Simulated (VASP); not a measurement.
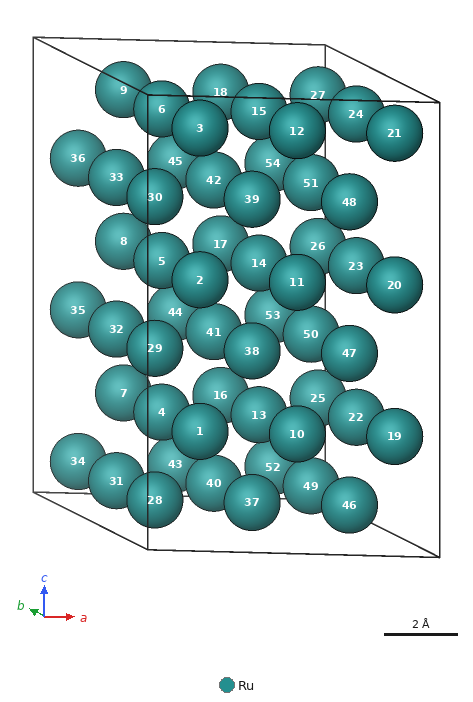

The structure as given in the input (spheres-only view of the cell of the calculation, seen slightly off an axis; atoms are numbered from 1 in the order of the input).

# Single-point calculation of Ru (part 1 of 2)

System: Ru (54 atoms in the cell).
Method: Kohn-Sham DFT of a periodic cell, PBEsol, VASP PAW PBE potentials, recommended, no spin polarisation (VASP 6.6.1).

The structure derives from an entry of the Crystallography Open Database. It belongs to a series of runs on one base structure; here: grid = ENCUT=400 dk=0.9 cell=3x3x3 ISMEAR=1 SIGMA=0.1 LREAL=Auto EDIFF=1e-06.

### INCAR
```
SYSTEM = Ru
PREC = Accurate
ENCUT = 400
EDIFF = 1E-6
ISMEAR = 1
SIGMA = 0.1
LREAL = Auto
LASPH = .True.
NELM = 120
ALGO = Fast
ISIF = 2
LWAVE = .False.
LCHARG = .False.
GGA = PS
NBANDS = 432
```

### KPOINTS
```
regular mesh
0
Gamma
  1 1 1
  0 0 0
```

### POSCAR
```
Ru
1.0
    8.1174000000      0.0000000000      0.0000000000
   -4.0587000000      7.0298746128      0.0000000000
    0.0000000000      0.0000000000     12.8457000000
Ru
54
Direct
    0.2222222222      0.1111111111      0.2500000000
    0.2222222222      0.1111111111      0.5833333333
    0.2222222222      0.1111111111      0.9166666667
    0.2222222222      0.4444444444      0.2500000000
    0.2222222222      0.4444444444      0.5833333333
    0.2222222222      0.4444444444      0.9166666667
    0.2222222222      0.7777777778      0.2500000000
    0.2222222222      0.7777777778      0.5833333333
    0.2222222222      0.7777777778      0.9166666667
    0.5555555556      0.1111111111      0.2500000000
    0.5555555556      0.1111111111      0.5833333333
    0.5555555556      0.1111111111      0.9166666667
    0.5555555556      0.4444444444      0.2500000000
    0.5555555556      0.4444444444      0.5833333333
    0.5555555556      0.4444444444      0.9166666667
    0.5555555556      0.7777777778      0.2500000000
    0.5555555556      0.7777777778      0.5833333333
    0.5555555556      0.7777777778      0.9166666667
    0.8888888889      0.1111111111      0.2500000000
    0.8888888889      0.1111111111      0.5833333333
    0.8888888889      0.1111111111      0.9166666667
    0.8888888889      0.4444444444      0.2500000000
    0.8888888889      0.4444444444      0.5833333333
    0.8888888889      0.4444444444      0.9166666667
    0.8888888889      0.7777777778      0.2500000000
    0.8888888889      0.7777777778      0.5833333333
    0.8888888889      0.7777777778      0.9166666667
    0.1111111111      0.2222222222      0.0833333333
    0.1111111111      0.2222222222      0.4166666667
    0.1111111111      0.2222222222      0.7500000000
    0.1111111111      0.5555555556      0.0833333333
    0.1111111111      0.5555555556      0.4166666667
    0.1111111111      0.5555555556      0.7500000000
    0.1111111111      0.8888888889      0.0833333333
    0.1111111111      0.8888888889      0.4166666667
    0.1111111111      0.8888888889      0.7500000000
    0.4444444444      0.2222222222      0.0833333333
    0.4444444444      0.2222222222      0.4166666667
    0.4444444444      0.2222222222      0.7500000000
    0.4444444444      0.5555555556      0.0833333333
    0.4444444444      0.5555555556      0.4166666667
    0.4444444444      0.5555555556      0.7500000000
    0.4444444444      0.8888888889      0.0833333333
    0.4444444444      0.8888888889      0.4166666667
    0.4444444444      0.8888888889      0.7500000000
    0.7777777778      0.2222222222      0.0833333333
    0.7777777778      0.2222222222      0.4166666667
    0.7777777778      0.2222222222      0.7500000000
    0.7777777778      0.5555555556      0.0833333333
    0.7777777778      0.5555555556      0.4166666667
    0.7777777778      0.5555555556      0.7500000000
    0.7777777778      0.8888888889      0.0833333333
    0.7777777778      0.8888888889      0.4166666667
    0.7777777778      0.8888888889      0.7500000000
```

Run as:
```bash
cat potpaw_PBE.64/Ru_pv/POTCAR > POTCAR
mpirun -np 1 vasp_std > vasp.out
```

### OSZICAR
```
N       E                     dE             d eps       ncg     rms          rms(c)
DAV:   1     0.918766150248E+04    0.91877E+04   -0.38950E+05   904   0.162E+03
DAV:   2    -0.347786502400E+02   -0.92224E+04   -0.90135E+04   880   0.562E+02
DAV:   3    -0.521904105751E+03   -0.48713E+03   -0.45278E+03  1136   0.116E+02
DAV:   4    -0.561076180171E+03   -0.39172E+02   -0.37488E+02  1104   0.221E+01
DAV:   5    -0.563157950737E+03   -0.20818E+01   -0.19612E+01  1048   0.422E+00    0.103E+02
RMM:   6    -0.519314528239E+03    0.43843E+02   -0.12424E+02   864   0.223E+01    0.280E+01
RMM:   7    -0.516628001503E+03    0.26865E+01   -0.34155E+01   916   0.847E+00    0.487E+00
RMM:   8    -0.516604433814E+03    0.23568E-01   -0.32128E+00  1003   0.257E+00    0.359E+00
RMM:   9    -0.516587927038E+03    0.16507E-01   -0.10423E+00  1079   0.110E+00    0.859E-01
RMM:  10    -0.516597532722E+03   -0.96057E-02   -0.21208E-01  1057   0.552E-01    0.145E-01
RMM:  11    -0.516606906269E+03   -0.93735E-02   -0.93574E-02  1120   0.203E-01    0.158E-01
RMM:  12    -0.516610712844E+03   -0.38066E-02   -0.37970E-02  1219   0.965E-02    0.104E-01
RMM:  13    -0.516612592440E+03   -0.18796E-02   -0.18059E-02  1101   0.643E-02    0.150E-01
RMM:  14    -0.516613445342E+03   -0.85290E-03   -0.10146E-02  1059   0.445E-02    0.433E-02
RMM:  15    -0.516613950169E+03   -0.50483E-03   -0.51233E-03  1114   0.240E-02    0.312E-02
RMM:  16    -0.516614268947E+03   -0.31878E-03   -0.31111E-03  1012   0.130E-02    0.380E-02
RMM:  17    -0.516614404075E+03   -0.13513E-03   -0.14380E-03  1048   0.106E-02    0.151E-02
RMM:  18    -0.516614505420E+03   -0.10134E-03   -0.10548E-03  1047   0.828E-03    0.131E-02
RMM:  19    -0.516614553046E+03   -0.47627E-04   -0.45477E-04   853   0.535E-03    0.130E-02
RMM:  20    -0.516614589753E+03   -0.36707E-04   -0.35935E-04   729   0.389E-03    0.138E-02
RMM:  21    -0.516614604607E+03   -0.14854E-04   -0.15498E-04   708   0.408E-03    0.773E-03
RMM:  22    -0.516614617647E+03   -0.13040E-04   -0.12938E-04   682   0.174E-03    0.557E-03
RMM:  23    -0.516614623215E+03   -0.55688E-05   -0.52679E-05   659   0.139E-03    0.236E-03
RMM:  24    -0.516614628030E+03   -0.48145E-05   -0.46156E-05   401   0.942E-04    0.660E-04
RMM:  25    -0.516614630005E+03   -0.19755E-05   -0.18342E-05   525   0.831E-04    0.460E-04
RMM:  26    -0.516614631589E+03   -0.15836E-05   -0.16686E-05   291   0.554E-04    0.479E-04
RMM:  27    -0.516614632160E+03   -0.57077E-06   -0.65162E-06   274   0.517E-04
   1 F= -.51661463E+03 E0= -.51655823E+03  d E =-.169209E+00
```

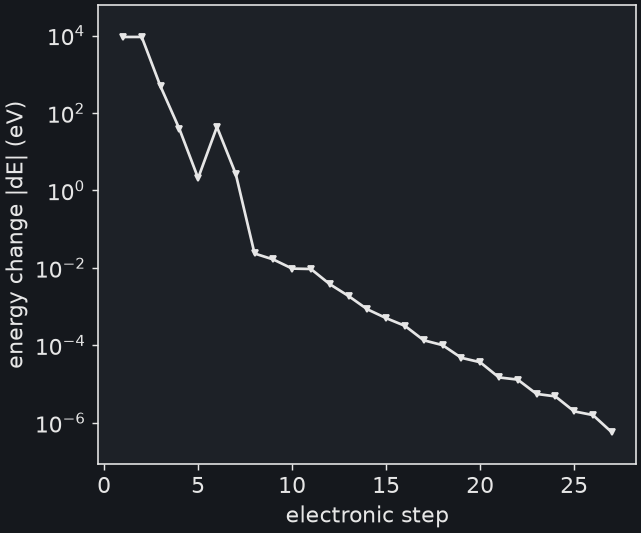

Convergence of the self-consistent field: energy change |dE| against the electronic step. It takes 27 electronic steps. The density is held fixed in the first few steps, and dE rises again when its update begins.

### Parts of OUTCAR
```
SYSTEM = Ru
   PREC = Accurate
   ENCUT = 400
   EDIFF = 1E-6
   ISMEAR = 1
   LREAL = Auto
   LASPH = .True.
   NELM = 120
   ISIF = 2
   GGA = PS

 Found      1 irreducible k-points:

 Following reciprocal coordinates:
            Coordinates               Weight
  0.000000  0.000000  0.000000      1.000000
   k-points           NKPTS =      1   k-points in BZ     NKDIM =      1   number of bands    NBANDS=    432
   number of dos      NEDOS =    301   number of ions     NIONS =     54
   total plane-waves  NPLWV = 244944
   dimension x,y,z NGX =    54 NGY =   54 NGZ =   84
   dimension x,y,z NGXF=   108 NGYF=  108 NGZF=  168
   ions per type =              54
   NGX,Y,Z   is equivalent  to a cutoff of  11.06, 11.06, 10.87 a.u.
   NGXF,Y,Z  is equivalent  to a cutoff of  22.12, 22.12, 21.74 a.u.
 SYSTEM =  Ru
   PREC   = accura    normal or accurate (medium, high low for compatibility)
   ISTART =      0    job   : 0-new  1-cont  2-samecut
   ICHARG =      2    charge: 1-file 2-atom 10-const
   ISPIN  =      1    spin polarized calculation?
   LNONCOLLINEAR =      F non collinear calculations
   LSORBIT =      F    spin-orbit coupling
   LASPH  =      T    aspherical Exc in radial PAW
   ENCUT  =  400.0 eV  29.40 Ry    5.42 a.u.  13.24 13.24 20.95*2*pi/ulx,y,z
   NELM   =    120;   NELMIN=  2; NELMDL= -5     # of ELM steps
   EDIFF  = 0.1E-05   stopping-criterion for ELM
   LREAL  =      T    real-space projection
   EDIFFG = 0.1E-04   stopping-criterion for IOM
   NSW    =      0    number of steps for IOM
   IBRION =     -1    ionic relax: 0-MD 1-quasi-New 2-CG
   NFREE  =      0    steps in history (QN), initial steepest desc. (CG)
   ISIF   =      2    stress and relaxation
   ISYM   =      2    0-nonsym 1-usesym 2-fastsym
   POTIM  = 0.5000    time-step for ionic-motion
   TEBEG  =    0.0;   TEEND  =   0.0 temperature during run
   PSTRESS=    0.0 pullay stress
   NELECT =     756.0000    total number of electrons
   NUPDOWN=      -1.0000    fix difference up-down
   EMIN   =  10.00;   EMAX   =-10.00  energy-range for DOS
   EFERMI =   0.00;   METHOD = LEGACY
   ISMEAR =     1;   SIGMA  =   0.10  broadening in eV -4-tet -1-fermi 0-gaus
   EFERMI_NEDOS =   21; number of points for ismear=-14 and -15
   IALGO  =     68    algorithm
   IMIX   =      4    mixing-type and parameters
     AMIX     =   0.40;   BMIX     =  1.00
     AMIX_MAG =   1.60;   BMIX_MAG =  1.00
  volume/ion in A,a.u.               =      13.57        91.61
  Fermi-wavevector in a.u.,A,eV,Ry     =   1.654022  3.125649 37.222674  2.735789
  Thomas-Fermi vector in A             =   2.742361
   LORBIT       =      0    0 simple, 1 ext, 2 COOP (PROOUT), +10 PAW based schemes
   GGA     = PS    functional components
   LHFCALC =     F    Hartree Fock is set to
   AEXX    =    0.0000 exact exchange contribution
   IVDW    =     0    specifies the selected vdW correction
   LEPSILON=     F    determine dielectric tensor
   LRPA    =     F    only Hartree local field effects (RPA)
 non-spin polarized calculation
 RMM-DIIS sequential band-by-band and
 Methfessel and Paxton  Order N= 1 SIGMA  =   0.10
  energy-cutoff  :      400.00
  volume of cell :      733.03
 maximum number of plane-waves:     13235
 NGX is ok and might be reduce to    54
   NGX = 27   NGY = 27   NGZ = 41

 number of electron     756.0000200 magnetization

 Free energy of the ion-electron system (eV)
  ---------------------------------------------------
  ext. energy  EPLUGINS =         0.00000000
  ---------------------------------------------------
  free energy    TOTEN  =      -516.61463216 eV

  energy without entropy =     -516.44542358  energy(sigma->0) =     -516.55822930

 E-fermi :  12.8113     XC(G=0): -14.2984     alpha+bet :-20.0235

 val. band max:       12.8112973571   @ k =   0.0000   0.0000   0.0000
 cond. band min:      13.1585273152   @ k =   0.0000   0.0000   0.0000
 fundamental gap:      0.3472299581
 Fermi energy:        12.8112979471

 k-point     1 :       0.0000    0.0000    0.0000
  band No.  band energies     occupation
      1     -30.9563      2.00000
      2     -30.7744      2.00000
      3     -30.7744      2.00000
      4     -30.7744      2.00000
      5     -30.7744      2.00000
      6     -30.7744      2.00000
      7     -30.7744      2.00000
      8     -30.7744      2.00000
      9     -30.7744      2.00000
     10     -30.7744      2.00000
     11     -30.7744      2.00000
     12     -30.7744      2.00000
     13     -30.7744      2.00000
     14     -30.7010      2.00000
     15     -30.7010      2.00000
     16     -30.7010      2.00000
     17     -30.7010      2.00000
     18     -30.7010      2.00000
     19     -30.7010      2.00000
     20     -30.7010      2.00000
     21     -30.7010      2.00000
     22     -30.6823      2.00000
     23     -30.6823      2.00000
     24     -30.6749      2.00000
     25     -30.6749      2.00000
     26     -30.6417      2.00000
     27     -30.6417      2.00000
     28     -30.6417      2.00000
     29     -30.6417      2.00000
     30     -30.6417      2.00000
     31     -30.6417      2.00000
     32     -30.6275      2.00000
     33     -30.6275      2.00000
     34     -30.6275      2.00000
     35     -30.6275      2.00000
     36     -30.6275      2.00000
     37     -30.6275      2.00000
     38     -30.6275      2.00000
     39     -30.6275      2.00000
     40     -30.6275      2.00000
     41     -30.6275      2.00000
     42     -30.6275      2.00000
     43     -30.6275      2.00000
     44     -30.6261      2.00000
     45     -30.6261      2.00000
     46     -30.6261      2.00000
     47     -30.6261      2.00000
     48     -30.6261      2.00000
     49     -30.6261      2.00000
     50     -30.5859      2.00000
     51     -30.5859      2.00000
     52     -30.5859      2.00000
     53     -30.5859      2.00000
     54     -30.5012      2.00000
     55     -30.5012      2.00000
     56     -30.5012      2.00000
     57     -30.5012      2.00000
     58     -30.4495      2.00000
     59     -30.4495      2.00000
     60     -30.4495      2.00000
     61     -30.4495      2.00000
     62     -30.4495      2.00000
     63     -30.4495      2.00000
     64     -30.4037      2.00000
     65     -30.4037      2.00000
     66     -30.4037      2.00000
     67     -30.4037      2.00000
     68     -30.3104      2.00000
     69     -30.3104      2.00000
     70     -30.2762      2.00000
     71     -30.2762      2.00000
     72     -30.2762      2.00000
     73     -30.2762      2.00000
     74     -30.2755      2.00000
     75     -30.2755      2.00000
     76     -30.2755      2.00000
     77     -30.2755      2.00000
     78     -30.2755      2.00000
     79     -30.2755      2.00000
     80     -30.2755      2.00000
     81     -30.2755      2.00000
     82     -30.2755      2.00000
     83     -30.2755      2.00000
     84     -30.2755      2.00000
     85     -30.2755      2.00000
     86     -30.2402      2.00000
     87     -30.2402      2.00000
     88     -30.2402      2.00000
     89     -30.2402      2.00000
     90     -30.2402      2.00000
     91     -30.2402      2.00000
     92     -30.1766      2.00000
     93     -30.1766      2.00000
     94     -30.1766      2.00000
     95     -30.1766      2.00000
     96     -30.1766      2.00000
     97     -30.1766      2.00000
     98     -30.1766      2.00000
     99     -30.1766      2.00000
    100     -30.1766      2.00000
    101     -30.1766      2.00000
    102     -30.1766      2.00000
    103     -30.1766      2.00000
    104     -30.1095      2.00000
    105     -30.1095      2.00000
    106     -30.0682      2.00000
    107     -30.0682      2.00000
    108     -30.0682      2.00000
    109     -30.0682      2.00000
    110     -30.0682      2.00000
    111     -30.0682      2.00000
    112     -30.0682      2.00000
    113     -30.0682      2.00000
    114     -30.0642      2.00000
    115     -30.0642      2.00000
    116     -30.0474      2.00000
    117     -30.0474      2.00000
    118     -30.0474      2.00000
    119     -30.0474      2.00000
    120     -30.0474      2.00000
    121     -30.0474      2.00000
    122     -30.0474      2.00000
    123     -30.0474      2.00000
    124     -30.0474      2.00000
    125     -30.0474      2.00000
    126     -30.0474      2.00000
    127     -30.0474      2.00000
    128     -30.0218      2.00000
    129     -30.0218      2.00000
    130     -30.0218      2.00000
    131     -30.0218      2.00000
    132     -30.0197      2.00000
    133     -30.0197      2.00000
    134     -30.0197      2.00000
    135     -30.0197      2.00000
    136     -30.0197      2.00000
    137     -30.0197      2.00000
    138     -30.0197      2.00000
    139     -30.0197      2.00000
    140     -30.0197      2.00000
    141     -30.0197      2.00000
    142     -30.0197      2.00000
    143     -30.0197      2.00000
    144     -29.9832      2.00000
    145     -29.9832      2.00000
    146     -29.9832      2.00000
    147     -29.9832      2.00000
    148     -29.9832      2.00000
    149     -29.9832      2.00000
    150     -29.9815      2.00000
    151     -29.9815      2.00000
    152     -29.9815      2.00000
    153     -29.9815      2.00000
    154     -29.9815      2.00000
    155     -29.9815      2.00000
    156     -29.9366      2.00000
    157     -29.9366      2.00000
    158     -29.9366      2.00000
    159     -29.9366      2.00000
    160     -29.8945      2.00000
    161     -29.8945      2.00000
    162     -29.8114      2.00000
    163       4.6355      2.00000
    164       5.7494      2.00000
    165       5.7494      2.00000
    166       6.4203      2.00000
    167       6.7059      2.00000
    168       6.7059      2.00000
    169       6.7059      2.00000
    170       6.7059      2.00000
    171       6.7059      2.00000
    172       6.7059      2.00000
    173       6.7059      2.00000
    174       6.7059      2.00000
    175       6.7059      2.00000
    176       6.7059      2.00000
    177       6.7059      2.00000
    178       6.7059      2.00000
    179       6.7076      2.00000
    180       6.7076      2.00000
    181       6.8317      2.00000
    182       6.8317      2.00000
    183       6.8317      2.00000
    184       6.8317      2.00000
    185       6.8317      2.00000
    186       6.8317      2.00000
    187       7.0842      2.00000
    188       7.0842      2.00000
    189       7.2219      2.00000
    190       7.2219      2.00000
    191       7.2219      2.00000
    192       7.2219      2.00000
    193       7.2219      2.00000
    194       7.2219      2.00000
    195       7.3864      2.00000
    196       7.3864      2.00000
    197       7.3864      2.00000
    198       7.3864      2.00000
    199       7.3864      2.00000
    200       7.3864      2.00000
    201       7.3864      2.00000
    202       7.3864      2.00000
    203       7.3864      2.00000
    204       7.3864      2.00000
    205       7.3864      2.00000
    206       7.3864      2.00000
    207       7.8809      2.00000
    208       7.8809      2.00000
    209       7.8809      2.00000
    210       7.8809      2.00000
    211       7.9411      2.00000
    212       7.9411      2.00000
    213       7.9411      2.00000
    214       7.9411      2.00000
    215       7.9411      2.00000
    216       7.9411      2.00000
    217       8.0500      2.00000
    218       8.0500      2.00000
    219       8.0500      2.00000
    220       8.0500      2.00000
    221       8.0500      2.00000
    222       8.0500      2.00000
    223       8.0500      2.00000
    224       8.0500      2.00000
    225       8.1942      2.00000
    226       8.1942      2.00000
    227       8.1942      2.00000
    228       8.1942      2.00000
    229       8.1942      2.00000
    230       8.1942      2.00000
    231       8.1942      2.00000
    232       8.1942      2.00000
    233       8.1942      2.00000
    234       8.1942      2.00000
    235       8.1942      2.00000
    236       8.1942      2.00000
    237       8.3202      2.00000
    238       8.3202      2.00000
    239       8.3202      2.00000
    240       8.3202      2.00000
    241       8.8662      2.00000
    242       8.8662      2.00000
    243       8.8709      2.00000
```
